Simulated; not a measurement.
# Run report: Al, single-point calculation

- system: Al (P6₃/mmc, 4 atoms in the cell)
- method: DFT PBE, scalar-relativistic, plane waves, PAW, PAW set soft_1, no spin polarisation

The structure derives from a Materials Project entry. Figures and captions count atoms from 1; the log counts them from 0 in places.

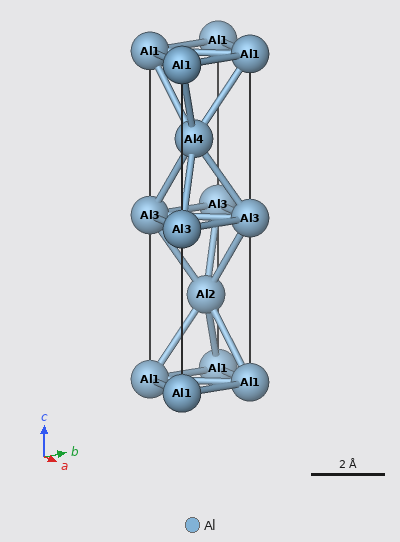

Figure 1. The structure (ball-and-stick view of the cell of the calculation, seen slightly off an axis; atoms are numbered from 1 in the order of the input). An atom can appear more than once, as a periodic image. Near neighbours in the periodic cell (some may lie outside the picture): Al has 12 Al at 2.82 to 2.83 Å.

### Input
```yaml
crystal:
  lattice:
    - [2.8270770242, 0.0, 0.0]
    - [-1.4135385121, 2.4483205214, 0.0]
    - [0.0, 0.0, 9.18599307]
  atoms:
    - { symbol: Al, position: [0.0, 0.0, 0.0] }
    - { symbol: Al, position: [0.33333333, 0.66666667, 0.25] }
    - { symbol: Al, position: [0.0, 0.0, 0.5] }
    - { symbol: Al, position: [0.66666667, 0.33333333, 0.75] }
basis:
  ecutwfc: 420
kpoints:
  mp_grid: { grid: [9, 9, 2] }
hamiltonian:
  xc: pbe
  pseudopotentials: { kind: paw, paw: { folder: soft_1 } }
scf:
  occupations: { method: gaussian, width: 0.1 }
output:
  forces: true
  stress: true
  eigenvalues: true
```

Run on 1 thread of Intel Xeon (Sapphire Rapids), 16 GiB of memory available, shared host.

Launched with:
```bash
dft run input.yaml --threads 1 --pin off --max-ram 3072MiB --backend cpu --events-out ev --progress --plain --runs-dir out
```

### Log
```
Engine: dft, x86_64-unknown-linux-gnu
Pseudopotentials: kind: paw
Pseudopotential: Al, paw, valence charge 3, recommended cutoff 420 eV (normal), [file]
Functional definition: PBE
  parameter kappa = 0.804
  parameter beta = 0.06672455060314922
  exchange = pbe_x(kappa = kappa, mu = beta*pi^2/3)
  correlation = pbe_c(beta = beta)
Crystal: 4 atoms, lattice volume = 63.582 Å³
Basis set: ecut = 420 eV, 1255 PW (Γ), exchange–correlation on 40×40×128 points (8 copies of the dense FFT grid, shifted against one another)
Bands: 10, of which v1, the nominal top of the filled ones, is band 6 counted from 1 (5 counted from 0)
Symmetry: 24 space group operations
Space group: P63/mmc (ITA 194), of the structure as read, at distance tolerance 4.0e-5 Å
k-points: 24 of 162
Non-local potential: Al, projectors of the file, l = 0: 2, l = 1: 2, l = 2: 1
PAW form: soft (Blöchl's): semilocal exchange-correlation on the pseudo side does not see the compensation charge
PAW one-centre angular grid: Al, 110 points (default); XC on 64 Gauss nodes
Initial density: superposition of atomic densities (chi_scale 0.1, normalization cell)
Initial wavefunctions: pseudopotential atomic-orbital guess
Functional: x = pbe(κ = 0.804, μ = 0.2195149727645171), c = pbe(β = 0.06672455060314922)
SCF iter   1: F=—  HF=-2150.004632 eV  |F-HF|=—  |Δ(HF+E_count)|=         —  Δρ=2.31e-2  dr2=3.60e-1  ethr=3.10e-3  ⟨swp⟩=7.0  Hψ=1932  notcnv=0
preconditioner: auto → none  [metal: Δε(μ)=0.052 eV  Ē_g=7.522 eV  σ=0.100 eV  W_gap=0.27  n_scr=6 (ndim 8)  ℏωp=16.1 eV  f_vac=0.000  D(μ)=2.13/eV (n_scr^D=6)  sad-step TF]
SCF iter   2: F=—  HF=-2149.941609 eV  |F-HF|=—  |Δ(HF+E_count)|=   6.30e-2  Δρ=1.53e-2  dr2=1.59e-1  ethr=3.00e-3  ⟨swp⟩=1.0  Hψ=432  notcnv=0  defer=1
SCF iter   3: F=—  HF=-2149.856700 eV  |F-HF|=—  |Δ(HF+E_count)|=   8.49e-2  Δρ=3.36e-4  dr2=1.22e-4  ethr=1.33e-3  ⟨swp⟩=1.4  Hψ=253  notcnv=0  defer=7
SCF iter   4: F=—  HF=-2149.856391 eV  |F-HF|=—  |Δ(HF+E_count)|=   3.09e-4  Δρ=2.24e-4  dr2=1.36e-4  ethr=1.02e-6  ⟨swp⟩=2.0  Hψ=381  notcnv=0  defer=7
SCF iter   5: F=—  HF=-2149.856350 eV  |F-HF|=—  |Δ(HF+E_count)|=   4.09e-5  Δρ=4.48e-5  dr2=1.83e-6  ethr=1.02e-6  ⟨swp⟩=2.0  Hψ=339  notcnv=0  defer=7
SCF iter   6: F=—  HF=-2149.856361 eV  |F-HF|=—  |Δ(HF+E_count)|=   1.09e-5  Δρ=6.63e-6  dr2=2.12e-8  ethr=8.33e-10  ⟨swp⟩=6.1  Hψ=1347  notcnv=0
SCF iter   7: F=-2149.856361 eV  HF=-2149.856361 eV  |F-HF|=1.71e-10  |Δ(HF+E_count)|=   7.35e-9  Δρ=5.93e-7  dr2=3.30e-10  ethr=1.77e-10  ⟨swp⟩=1.3  Hψ=728  notcnv=0
SCF 1 converged in 7 iterations: F = -2149.856361 eV  dr2 = 3.30e-10
  greatest PAW one-centre occupation: 0.451 electrons in one spin orbital (limit 2), on the Al atom at site 2 (counted from 0), in its partial waves of l = 0
SCF converged after 7 iterations
Free energy (F): -2149.856361 eV
Harris-Foulkes:  -2149.856361 eV  (|F-HF|=1.71e-10)
Internal energy: -2149.845519 eV  (E = F + TS)
E sigma→0 (E₀):  -2149.850940 eV
Entropy (-TS):   -0.010842 eV (-2.710 meV/atom)
Fermi energy:    8.268216 eV
--- Per-component energies (eV) ---
  E_band       = 45.757381
  E_kinetic    = 92.241853
  E_local      = 44.417273  (includes V_loc(G=0)·N_el)
  E_nonlocal   = 40.397990
  E_hartree    = 0.407429
  E_xc         = -151.725607
  E_vxc        = -117.943693  (∫ρ·V_xc dr)
  E_paw        = -1877.849889  (= ΣΔE_a)
  E_vpaw       = -14.170889  (= ΣTr[D̂ρ^β])
  E_aug_tail   = -0.000012  (compensation charges beyond the density's cutoff)
  E_ewald      = -297.734555
  E_smearing   = -0.010842  (= −TS)
  E_closure    = 0.000000  (closes the sum)
  Σ components = -2149.856361   (vs F -2149.856361, Δ=0.00e0)
--- Forces (eV/Å), atoms counted from 1 ---
  atom   1  Al    -0.00000000     0.00000000     0.00000000
  atom   2  Al    -0.00000000    -0.00000000     0.00000000
  atom   3  Al    -0.00000000     0.00000000    -0.00000000
  atom   4  Al    -0.00000000     0.00000000     0.00000000
  max |Σ_I F_I| component: 9.25e-18 eV/Å
--- Stress (GPa, compression-positive) ---
        4.325995       0.000000       0.000000
        0.000000       4.325995       0.000000
        0.000000       0.000000       1.640434
  P = ⅓ Tr σ = 3.4308 GPa (34.308 kbar)
--- Band table (eV; the first three rows and the last of 24) ---
  k-point 0: bands = ["-3.0583", "-1.3209", "-1.3130", "3.6210", "3.9592", "11.9265", "11.9409", "19.1772", "19.1772", "19.3219"]
  k-point 1: bands = ["-2.6208", "-2.6208", "0.8291", "0.8291", "7.5146", "7.5146", "16.9000", "16.9000", "19.5079", "19.5079"]
  k-point 2: bands = ["-2.7541", "-1.0206", "-1.0126", "3.9017", "4.2552", "12.1505", "12.1846", "15.4931", "16.8698", "16.9765"]
  k-point 23: bands = ["5.1945", "5.1945", "5.3140", "5.3140", "5.3916", "5.3916", "8.1225", "8.1225", "8.8083", "8.8083"]
```

### Summary

- outcome: converged
- space group (tolerance 0.01 Å): P6₃/mmc (194)
- electrons treated: 12
- free energy: −2149.8564 eV
- Fermi energy: 8.268 eV
- gap on the k-point mesh: none (metallic)
- pressure: 3.43 GPa
- largest force (length of the vector): under 0.001 eV/Å
- wall time: 0.66 s
- peak memory: 0.34 GiB
